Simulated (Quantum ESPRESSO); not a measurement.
# Resistivity of Pb from phonon scattering

Pb (space group Fm3̄m, No. 225), with a = 4.932 Å. Computed with PBEsol in Quantum ESPRESSO: phonons by linear response on 4 × 4 × 4 wavevectors and couplings interpolated to a 48 × 48 × 48 mesh.

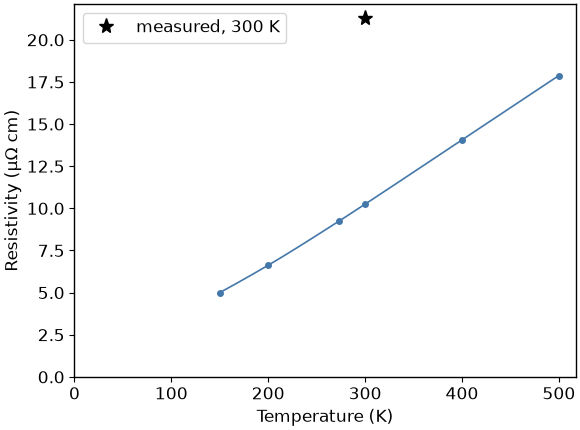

At 300 K scattering by phonons gives 10.2 μΩ cm. The measured resistivity of Pb is 21.3 μΩ cm, so the calculation is 52 % too low. Above room temperature the resistivity rises as T to the power 1.09, almost in proportion to T. Impurities, defects and surfaces, which add to the resistivity of a real sample, are left out.

Spin–orbit coupling is left out; with Pb in the crystal it can change these values noticeably.

Wall times in the study that this comes from, which may hold more runs than are used here (PBEsol, Pb, 1 atom, cutoff 761.9 eV), all on 8 MPI ranks of Arm Neoverse V2, shared host:

| program | run | k-mesh | q-mesh | fine q-mesh | dense mesh | wall time |
| --- | --- | --- | --- | --- | --- | --- |
| Quantum ESPRESSO's pw.x | SCF | 16×16×16 | – | – | – | 3.2 s |
| Quantum ESPRESSO's ph.x | phonons by linear response | 16×16×16 | 4×4×4 | – | – | 13 min |
| Quantum ESPRESSO's epw.x | resistivity from the Boltzmann equation | 12×12×12 | 4×4×4 | 24×24×24 | 48×48×48 | 18 min |

Each time is that of one step. Some steps read the files of earlier runs, which need not all be listed here.

[This study's Quantum ESPRESSO runs used version 7.5.]
